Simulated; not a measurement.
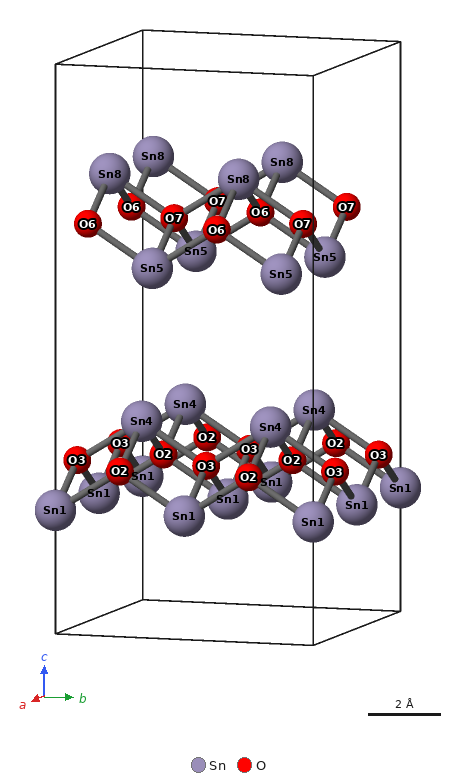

The input geometry (ball-and-stick view of the 2 × 2 repeat of the cell, with the vacuum cut short, seen slightly off an axis; atoms are numbered from 1 in the order of the input). An atom can appear more than once, as a periodic image. Near neighbours in the periodic cell (some may lie outside the picture): Sn has 4 O at 2.25 Å; O has 4 Sn at 2.25 Å.

# SnO: geometry relaxation

SnO (slab, 8 atoms in the cell), computed with DFT, PBE, dispersion d3bj, plane waves, PAW, PAW set soft_1, no spin polarisation.

The structure derives from an entry of the Crystallography Open Database. The input holds or restrains some coordinates. Forces given for the steps count only the free coordinates. Figures and captions count atoms from 1; the log counts them from 0 in places.

## Input
```yaml
crystal:
  lattice:
    - [3.820152616, 0.0002954389, 0.0]
    - [-0.0003145156, 3.8201526145, 0.0]
    - [0.0, 0.0, 22.2260756252]
  atoms:
    - { symbol: Sn, position: [0.9999453016, 0.9999453016, 0.202464892] }
    - { symbol: O, position: [0.9999461184, 0.4999461184, 0.2555975694] }
    - { symbol: O, position: [0.4999461184, 0.9999461184, 0.2555971729] }
    - { symbol: Sn, position: [0.4999453016, 0.4999453016, 0.308731443] }
    - { symbol: Sn, position: [0.6249453016, 0.6249453016, 0.5072325534] }
    - { symbol: O, position: [0.6249444849, 1.1249444849, 0.5603680099] }
    - { symbol: O, position: [1.1249444849, 0.6249444849, 0.5603676141] }
    - { symbol: Sn, position: [1.1249453016, 1.1249453016, 0.6134986665] }
basis:
  ecutwfc: 420
kpoints:
  mp_grid: { grid: [7, 7, 1] }
hamiltonian:
  xc: pbe
  pseudopotentials: { kind: paw, paw: { folder: soft_1 } }
  dispersion: d3bj
scf:
  occupations: { method: gaussian, width: 0.05 }
output:
  forces: true
  eigenvalues: true
relax:
  adjacent_minimum: "off"
  f_tol: 0.02
  max_steps: 20
  constraints: [{ site: 0 }, { sites: [1, 2, 3, 4, 5, 6, 7], fix: xy }]
  max_displacement: 0.5
efield:
  axis: 3
  dipole_correction: true
  ramp_width: 0.04
```

Hardware: 2 threads of Arm Neoverse N1, 98 GiB of memory available, shared host.

Command:
```bash
dft run input.yaml --threads 2 --pin off --max-ram 6144MiB --backend cpu --events-out ev --progress --plain --runs-dir out
```

## The program's output
```
Warning: the atoms were moved onto the symmetric positions of the space group found under crystal.symmetry.tolerance 1.0e-5 (fractional; no operation is sought that the atoms, as they stand in a round, miss by more than twice it, and no atom is moved by as much as it), and the run uses the moved positions. Before a round's move an operation carried an atom to 8.81e-6 Å from where it should land, the largest such distance. Atom 1 (counting from 0) moved farthest, by 4.41e-6 Å; the longest move in fractions of the cell, of whichever atom, is 0.01 of the tolerance, in 1 round. To run the atoms as typed, lower crystal.symmetry.tolerance until the operations that they miss are no longer found, or set crystal.symmetry.detect: false (a key that needs symmetry detection or time reversal refuses this as the deck is read). The positions used, in the order of the run's atom list: position: [0.9999453016, 0.9999453016, 0.202464892]; position: [0.9999461184, 0.4999461184, 0.25559737115000003]; position: [0.4999461184, 0.9999461184, 0.25559737115000003]; position: [0.4999453016, 0.4999453016, 0.308731443]; position: [0.6249453016, 0.6249453016, 0.5072325534]; position: [0.6249444849, 1.1249444849, 0.560367812]; position: [1.1249444849, 0.6249444849, 0.560367812]; position: [1.1249453016, 1.1249453016, 0.6134986665]; The lattice was moved too: crystal.lattice keeps the space group found at crystal.symmetry.tolerance 1.0e-5 only nearly: the operation that it misses by the most changes a squared length by the fraction 1.20e-11. The run uses the lattice that is a stretch of the typed one, with no rotation, onto the one that keeps every operation to a double's rounding (on a very oblique basis the stretch itself rounds by more); the deck's lattice vector that moved farthest moved by 1.15e-11 Å. To run the lattice as typed, set crystal.symmetry.detect: false, as for the atoms. crystal.lattice made exact, in Å and degrees: [[3.8201526160114825, 0.0002954389000009454, 0.0], [-0.000314515599999112, 3.8201526144885176, 0.0], [0.0, 0.0, 22.2260756252]]. Pasted over the deck's crystal.lattice, beside positions in fractional coordinates, it runs the same cell (given as lengths and angles, that cell in the form's own orientation, a rigid turn of the misfit's size from the one run here, for which a checkpoint.post_process_only pass over this run's state can be refused: where this run relaxes nothing, give such a pass this deck's own crystal.lattice, as typed; behind a relaxation, as crystal.lattice, the state's own cell, identity.cell in its checkpoint.json), and a matrix so pasted ends this notice, except on a very skew basis of the lattice, where the rounding of the pasted numbers themselves can read as a misfit: the cell is then moved again, and that move is told again. The lattice as run is in this notice's lattice.as_run_ang field (Run.prep()["deck_notices"] in Python, the deck_notice line of an events file, deck_notices of dft run --dry-run=json, or deck_notices in record.json in the deck's checkpoint.write directory).
Engine: dft, aarch64-unknown-linux-gnu
Pseudopotentials: kind: paw
Pseudopotential: Sn, paw, valence charge 14, recommended cutoff 420 eV (normal), [file]
Pseudopotential: O, paw, valence charge 6, recommended cutoff 420 eV (normal), [file]
Functional definition: PBE
  parameter kappa = 0.804
  parameter beta = 0.06672455060314922
  exchange = pbe_x(kappa = kappa, mu = beta*pi^2/3)
  correlation = pbe_c(beta = beta)
Crystal: 8 atoms, lattice volume = 324.358 Å³
Basis set: ecut = 420 eV, 6355 PW (Γ), exchange–correlation on 54×54×300 points (8 copies of the dense FFT grid, shifted against one another)
Bands: 48, of which v1, the nominal top of the filled ones, is band 40 counted from 1 (39 counted from 0)
Symmetry: 2 space group operations
k-points: 16 of 49 (time reversal used)
Non-local potential: Sn, projectors of the file, l = 0: 2, l = 1: 2, l = 2: 2, l = 3: 1
Non-local potential: O, projectors of the file, l = 0: 2, l = 1: 2, l = 2: 1
PAW form: soft (Blöchl's): semilocal exchange-correlation on the pseudo side does not see the compensation charge
PAW one-centre angular grid: Sn, 590 points (default); XC on 64 Gauss nodes
PAW one-centre angular grid: O, 110 points (default); XC on 64 Gauss nodes
Initial density: superposition of atomic densities (neutral atoms: chi_scale 0, normalization atom)
Initial wavefunctions: pseudopotential atomic-orbital guess
Functional: x = pbe(κ = 0.804, μ = 0.2195149727645171), c = pbe(β = 0.06672455060314922)
SCF iter   1: F=—  HF=-26376.212243 eV  |F-HF|=—  |Δ(HF+E_count)|=         —  Δρ=9.27e-2  dr2=3.31e1  ethr=3.10e-3  p=0.000 e·Å  D=2.49e-7 V/Å  ΔV_dip=-0.00 eV  dr2_dipole=9.76e-9  V_vac-E_F(+/−)=5.70/5.70 eV  ⟨swp⟩=7.2  Hψ=2941  notcnv=0
efield: sawtooth ramp at fractional position 0.8880 (placed from the atoms, in the widest stretch of the axis that holds none; the zero of the levels goes with the place), width 0.0400; the density the first Hamiltonian is built on has a dipole p = 0.000 e·Å; the dipole correction subtracts the counter field D = 2.49e-7 V/Å, which shifts the + side's vacuum level by -0.00 eV against the − side's; the planar-averaged density in the ramp window peaks in size at 2.1e-6 e/Å³
preconditioner: auto → Resta (q_TF=auto, 2.161 Å⁻¹)  ε∞=2.0  [insulator: Δε(μ)=3.376 eV  Ē_g=18.177 eV  σ=0.050 eV  W_gap=1.00  n_scr=50 (ndim 8)  ℏωp=18.4 eV  f_vac=0.458  D(μ)=0.00/eV (n_scr^D=0)  ε∞_Penn≈2.0  vacuum switching on, ρ_ref=2.4e-2 e/Å³]
SCF iter   2: F=—  HF=-26370.102193 eV  |F-HF|=—  |Δ(HF+E_count)|=    6.11e0  Δρ=6.53e-2  dr2=1.03e1  ethr=3.10e-3  p=-0.000 e·Å  D=-7.89e-6 V/Å  ΔV_dip=0.00 eV  dr2_dipole=1.73e-10  V_vac-E_F(+/−)=3.16/3.16 eV  ⟨swp⟩=4.8  Hψ=1944  notcnv=0  defer=51
SCF iter   3: F=—  HF=-26368.169911 eV  |F-HF|=—  |Δ(HF+E_count)|=    1.93e0  Δρ=1.43e-2  dr2=6.20e-1  ethr=3.10e-3  p=-0.000 e·Å  D=-1.13e-5 V/Å  ΔV_dip=0.00 eV  dr2_dipole=2.43e-10  V_vac-E_F(+/−)=4.16/4.16 eV  ⟨swp⟩=3.0  Hψ=1366  notcnv=0  defer=52
SCF iter   4: F=—  HF=-26368.116697 eV  |F-HF|=—  |Δ(HF+E_count)|=   5.32e-2  Δρ=5.72e-3  dr2=1.81e-1  ethr=7.75e-4  p=-0.000 e·Å  D=-5.76e-6 V/Å  ΔV_dip=0.00 eV  dr2_dipole=2.31e-10  V_vac-E_F(+/−)=3.55/3.55 eV  ⟨swp⟩=3.1  Hψ=1202  notcnv=0  defer=52
SCF iter   5: F=—  HF=-26368.084875 eV  |F-HF|=—  |Δ(HF+E_count)|=   3.18e-2  Δρ=1.97e-3  dr2=2.03e-2  ethr=2.26e-4  p=-0.000 e·Å  D=-1.21e-5 V/Å  ΔV_dip=0.00 eV  dr2_dipole=1.32e-10  V_vac-E_F(+/−)=3.83/3.83 eV  ⟨swp⟩=2.7  Hψ=998  notcnv=0  defer=52
SCF iter   6: F=—  HF=-26368.081378 eV  |F-HF|=—  |Δ(HF+E_count)|=   3.50e-3  Δρ=3.65e-4  dr2=2.38e-3  ethr=2.54e-5  p=-0.000 e·Å  D=-8.63e-6 V/Å  ΔV_dip=0.00 eV  dr2_dipole=1.83e-9  V_vac-E_F(+/−)=3.83/3.83 eV  ⟨swp⟩=2.5  Hψ=1045  notcnv=0  defer=52
SCF iter   7: F=—  HF=-26368.081017 eV  |F-HF|=—  |Δ(HF+E_count)|=   3.60e-4  Δρ=3.54e-4  dr2=6.44e-4  ethr=2.98e-6  p=-0.000 e·Å  D=-2.22e-5 V/Å  ΔV_dip=0.00 eV  dr2_dipole=1.75e-9  V_vac-E_F(+/−)=3.89/3.89 eV  ⟨swp⟩=2.5  Hψ=1290  notcnv=0  defer=52
SCF iter   8: F=—  HF=-26368.080882 eV  |F-HF|=—  |Δ(HF+E_count)|=   1.36e-4  Δρ=6.94e-5  dr2=2.18e-5  ethr=8.05e-7  p=-0.000 e·Å  D=-1.25e-6 V/Å  ΔV_dip=0.00 eV  dr2_dipole=6.09e-9  V_vac-E_F(+/−)=3.87/3.87 eV  ⟨swp⟩=2.1  Hψ=994  notcnv=0  defer=52
iter 9 did not close the SCF: its close was put off until two iterations running show no level that it waits for move by more than its bar (scf_convergence_deferred on its scf_iter line)
SCF iter   9: F=-26368.080877 eV  HF=-26368.080881 eV  |F-HF|=4.14e-6  |Δ(HF+E_count)|=   9.57e-7  Δρ=3.59e-5  dr2=5.17e-6  ethr=1.25e-8  p=-0.000 e·Å  D=-3.57e-5 V/Å  ΔV_dip=0.00 eV  dr2_dipole=1.62e-8  V_vac-E_F(+/−)=3.87/3.87 eV  ⟨swp⟩=15.8  Hψ=4257  notcnv=0
SCF iter  10: F=-26368.080880 eV  HF=-26368.080880 eV  |F-HF|=8.86e-8  |Δ(HF+E_count)|=   8.68e-7  Δρ=6.90e-6  dr2=1.67e-7  ethr=6.46e-9  p=-0.000 e·Å  D=-9.56e-6 V/Å  ΔV_dip=0.00 eV  dr2_dipole=7.30e-10  V_vac-E_F(+/−)=3.87/3.87 eV  ⟨swp⟩=4.6  Hψ=2846  notcnv=0
SCF 1 converged in 10 iterations: F = -26368.080880 eV  dr2 = 1.67e-7
  greatest PAW one-centre occupation: 0.993 electrons in one spin orbital (limit 2), on the Sn atom at site 3 (counted from 0), in its partial waves of l = 2
relax step   1: F+E_penalty+E_count = -26368.08087993 eV  Δ(F+E_penalty+E_count) = +0.000e0 eV  max|allowed force component| = 1.028e-2 eV/Å  Δτ_max = 0.0000 Å  (10 SCF iters, dr2 threshold 1.00e-5 eV, accepted)
Initial density: handed on by an earlier stage of this run
Initial wavefunctions: those handed on with the density
iter 1 solved again at ethr=2.11e-10 eV; its pass at ethr=3.10e-3 eV (dr2=1.69e-7 eV) is discarded
SCF iter   1: F=—  HF=-26368.080900 eV  |F-HF|=—  |Δ(HF+E_count)|=         —  Δρ=7.00e-6  dr2=1.70e-7  ethr=2.11e-10  p=-0.000 e·Å  D=-9.56e-6 V/Å  ΔV_dip=0.00 eV  dr2_dipole=4.96e-10  V_vac-E_F(+/−)=3.87/3.87 eV  ⟨swp⟩=1.0  Hψ=1920  notcnv=0
efield: sawtooth ramp at fractional position 0.8880 (handed on by an earlier solve), width 0.0400; the density the first Hamiltonian is built on has a dipole p = -0.000 e·Å; the dipole correction subtracts the counter field D = -9.56e-6 V/Å, which shifts the + side's vacuum level by +0.00 eV against the − side's; the planar-averaged density in the ramp window peaks in size at 4.2e-6 e/Å³
preconditioner: auto → Resta (q_TF=auto, 2.161 Å⁻¹)  ε∞=2.1  [insulator: Δε(μ)=2.609 eV  Ē_g=17.619 eV  σ=0.050 eV  W_gap=1.00  n_scr=50 (ndim 8)  ℏωp=18.4 eV  f_vac=0.495  D(μ)=0.00/eV (n_scr^D=0)  ε∞_Penn≈2.1  vacuum switching on, ρ_ref=2.3e-2 e/Å³]
SCF iter   2: F=-26368.080880 eV  HF=-26368.080880 eV  |F-HF|=3.63e-8  |Δ(HF+E_count)|=   1.95e-5  Δρ=5.00e-6  dr2=6.77e-8  ethr=1.25e-10  p=-0.000 e·Å  D=-1.60e-5 V/Å  ΔV_dip=0.00 eV  dr2_dipole=1.05e-10  V_vac-E_F(+/−)=3.87/3.87 eV  ⟨swp⟩=4.6  Hψ=3292  notcnv=0
SCF 2 converged in 2 iterations: F = -26368.080880 eV  dr2 = 6.77e-8
relax step   2: F+E_penalty+E_count = -26368.08087999 eV  Δ(F+E_penalty+E_count) = -5.701e-8 eV  max|allowed force component| = 1.054e-2 eV/Å  Δτ_max = 0.0000 Å  (2 SCF iters, accepted)
```

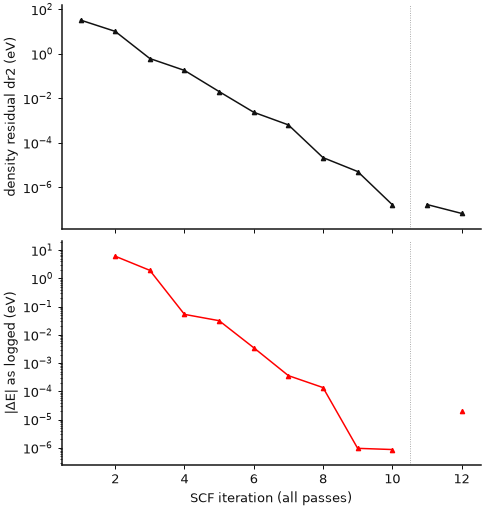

Convergence of the self-consistent field: density residual dr2 and size of the energy change against the SCF iteration. The dotted lines part the SCF passes of the relaxation: geometry steps, rejected trials and re-solves on a re-selected basis. The passes take 10 and 2 iterations.

```
SCF converged after 2 iterations
Free energy (F): -26368.080880 eV
Harris-Foulkes:  -26368.080880 eV  (|F-HF|=3.63e-8)
Internal energy: -26368.080880 eV  (E = F + TS)
E sigma→0 (E₀):  -26368.080880 eV
Fermi energy:    2.293794 eV
Dipole field:    D = -0.000005 V/Å  (p = -0.000009 e·Å, saw-weighted, corrected)
Work function:   Φ+ = 3.8734 eV   Φ− = 3.8732 eV
Levels:          The Fermi level and band energies are counted from a zero that moves with the ramp; work functions are not
--- Per-component energies (eV) ---
  E_band       = -990.049974
  E_kinetic    = 1341.912300
  E_local      = -38479.544457  (includes V_loc(G=0)·N_el)
  E_nonlocal   = 790.027941
  E_hartree    = 18752.092314
  E_xc         = -788.111351
  E_vxc        = -683.429235  (∫ρ·V_xc dr)
  E_paw        = -18126.173387  (= ΣΔE_a)
  E_vpaw       = -1463.195262  (= ΣTr[D̂ρ^β])
  E_aug_tail   = 0.004187  (compensation charges beyond the density's cutoff)
  E_efield     = 0.000000  (sawtooth field / dipole correction)
  E_vefield    = 0.000000  (∫n·V_field dr)
  E_ewald      = 10142.932495
  E_disp       = -1.220922  (pairwise vdW)
  E_smearing   = -0.000000  (= −TS)
  E_closure    = 0.000000  (closes the sum)
  Σ components = -26368.080880   (vs F -26368.080880, Δ=0.00e0)
--- Forces (eV/Å), atoms counted from 1 ---
  atom   1  Sn    -0.00205710    -0.00205743     0.00068285
  atom   2  O     -0.01037886     0.00397417     0.00088053
  atom   3  O      0.00397583    -0.01037822     0.00088053
  atom   4  Sn    -0.01059864    -0.01060033     0.01054394
  atom   5  Sn     0.01059950     0.01060119    -0.01012822
  atom   6  O     -0.00397727     0.01037891    -0.00131549
  atom   7  O      0.01037955    -0.00397561    -0.00131549
  atom   8  Sn     0.00205718     0.00205751    -0.00022063
  max |Σ_I F_I| component: 8.02e-6 eV/Å
--- Band table (eV; the first three rows and the last of 16) ---
  k-point 0: bands = ["-19.8121", "-19.8119", "-19.4517", "-19.4515", "-19.4088", "-19.4087", "-19.4084", "-19.4084", "-19.3985", "-19.3983", "-19.3661", "-19.3658", "-19.3628", "-19.3614", "-19.3338", "-19.3324", "-19.3270", "-19.3269", "-19.3266", "-19.3266", "-17.8801", "-17.8795", "-15.3791", "-15.3787", "-6.1656", "-6.0980", "-3.8798", "-3.8798", "-3.8787", "-3.8787", "-3.0952", "-2.8226", "-1.2985", "-1.2979", "-0.8927", "-0.8925", "-0.8919", "-0.8918", "0.4626", "0.9572", "3.5978", "3.9504", "3.9510", "4.7641", "5.9151", "6.3326", "6.3329", "6.4378"]
  k-point 1: bands = ["-19.8027", "-19.8025", "-19.4518", "-19.4516", "-19.4113", "-19.4110", "-19.4081", "-19.4077", "-19.4028", "-19.4025", "-19.3931", "-19.3927", "-19.3634", "-19.3632", "-19.3563", "-19.3549", "-19.3274", "-19.3271", "-19.3191", "-19.3178", "-17.7178", "-17.7173", "-15.4747", "-15.4743", "-6.1121", "-6.0512", "-3.8788", "-3.8709", "-3.7529", "-3.7519", "-3.3113", "-3.1286", "-1.5295", "-1.5116", "-1.0696", "-1.0688", "-0.9134", "-0.7986", "0.5079", "0.9805", "4.0631", "4.3515", "4.3667", "5.1902", "5.4731", "5.7218", "6.1691", "6.5113"]
  k-point 2: bands = ["-19.7766", "-19.7763", "-19.5444", "-19.5441", "-19.4171", "-19.4168", "-19.4119", "-19.4117", "-19.4072", "-19.4069", "-19.4047", "-19.4043", "-19.3560", "-19.3557", "-19.3394", "-19.3380", "-19.3302", "-19.3299", "-19.3153", "-19.3138", "-17.3067", "-17.3062", "-15.7619", "-15.7615", "-5.9336", "-5.8872", "-4.0197", "-3.9454", "-3.7197", "-3.7017", "-3.3886", "-3.3876", "-1.9309", "-1.9200", "-1.5439", "-1.5432", "-0.7994", "-0.5212", "0.5499", "0.9560", "4.2874", "4.6576", "4.6927", "5.0501", "5.2217", "5.8071", "5.9495", "6.4471"]
  k-point 15: bands = ["-19.7471", "-19.7468", "-19.7329", "-19.7325", "-19.4186", "-19.4183", "-19.4172", "-19.4171", "-19.3861", "-19.3858", "-19.3844", "-19.3843", "-19.3232", "-19.3226", "-19.3202", "-19.3198", "-19.3077", "-19.3064", "-19.3058", "-19.3043", "-16.3298", "-16.3293", "-16.1999", "-16.1994", "-6.6399", "-6.6315", "-6.5075", "-6.4986", "-3.2506", "-3.2326", "-3.0166", "-3.0095", "-0.5064", "-0.5053", "-0.2737", "-0.2733", "-0.2180", "0.0612", "0.1384", "0.3800", "3.6440", "3.9181", "3.9925", "4.1841", "5.6074", "5.8075", "6.1951", "6.2133"]
--- Relaxed structure (2 steps of the walk, 2 accepted, 0 SCFs on fresh bases) ---
  F+E_penalty+E_count = -26368.08087999 eV   max|allowed force component| = 1.054e-2 eV/Å
  atoms:
    - { symbol: Sn, position: [0.9999453016, 0.9999453016000002, 0.20246489200000004] }
    - { symbol: O, position: [0.9999461184000001, 0.4999461184000001, 0.2555973711500001] }
    - { symbol: O, position: [0.4999461184, 0.9999461184000001, 0.2555973711500001] }
    - { symbol: Sn, position: [0.49994530160000006, 0.49994530160000006, 0.30873144300000005] }
    - { symbol: Sn, position: [0.6249453016, 0.6249453016000002, 0.5072325534000001] }
    - { symbol: O, position: [0.6249444849, 1.1249444849, 0.560367812] }
    - { symbol: O, position: [1.1249444848999999, 0.6249444849000001, 0.560367812] }
    - { symbol: Sn, position: [1.1249453016000002, 1.1249453016000002, 0.6134986665000001] }
```

## Trajectory as extended XYZ (Å, eV, eV/Å), 2 frames, from step=1 to step=2
```
8
Lattice="3.8202 0.0003 0.0000 -0.0003 3.8202 0.0000 0.0000 0.0000 22.2261" Properties=species:S:1:pos:R:3:forces:R:3 step=1 energy=-26368.08088
Sn    3.8196    3.8202    4.5000   -0.0021  -0.0021   0.0008
O     3.8198    1.9102    5.6809   -0.0104   0.0040   0.0009
O     1.9096    3.8201    5.6809    0.0040  -0.0104   0.0009
Sn    1.9097    1.9100    6.8619   -0.0106  -0.0106   0.0103
Sn    2.3872    2.3876   11.2738    0.0106   0.0106  -0.0102
O     2.3870    4.2976   12.4548   -0.0040   0.0104  -0.0013
O     4.2973    2.3877   12.4548    0.0104  -0.0040  -0.0013
Sn    4.2971    4.2978   13.6357    0.0021   0.0021  -0.0002
8
Lattice="3.8202 0.0003 0.0000 -0.0003 3.8202 0.0000 0.0000 0.0000 22.2261" Properties=species:S:1:pos:R:3:forces:R:3 step=2 energy=-26368.08088
Sn    3.8196    3.8202    4.5000   -0.0021  -0.0021   0.0007
O     3.8198    1.9102    5.6809   -0.0104   0.0040   0.0009
O     1.9096    3.8201    5.6809    0.0040  -0.0104   0.0009
Sn    1.9097    1.9100    6.8619   -0.0106  -0.0106   0.0105
Sn    2.3872    2.3876   11.2738    0.0106   0.0106  -0.0101
O     2.3870    4.2976   12.4548   -0.0040   0.0104  -0.0013
O     4.2973    2.3877   12.4548    0.0104  -0.0040  -0.0013
Sn    4.2971    4.2978   13.6357    0.0021   0.0021  -0.0002
```

## Key numbers

| quantity | value |
| --- | --- |
| outcome | converged under the restraints of the input |
| electrons treated | 80 |
| free energy | −26368.0809 eV |
| Fermi energy | 2.294 eV |
| gap on the k-point mesh | 2.61 eV |
| final volume | 324.36 Å³ |
| largest force (length of the vector) at the end, held atoms and coordinates included | 0.018 eV/Å |
| wall time | 44 s (CPU time 85 s) |
| peak memory | 0.58 GiB |

Settings chosen away from the usual ones: relax.f_tol set to 0.02 (from 0.003); relax.max_displacement set to 0.5. The program warns: the structure was made exactly symmetric.
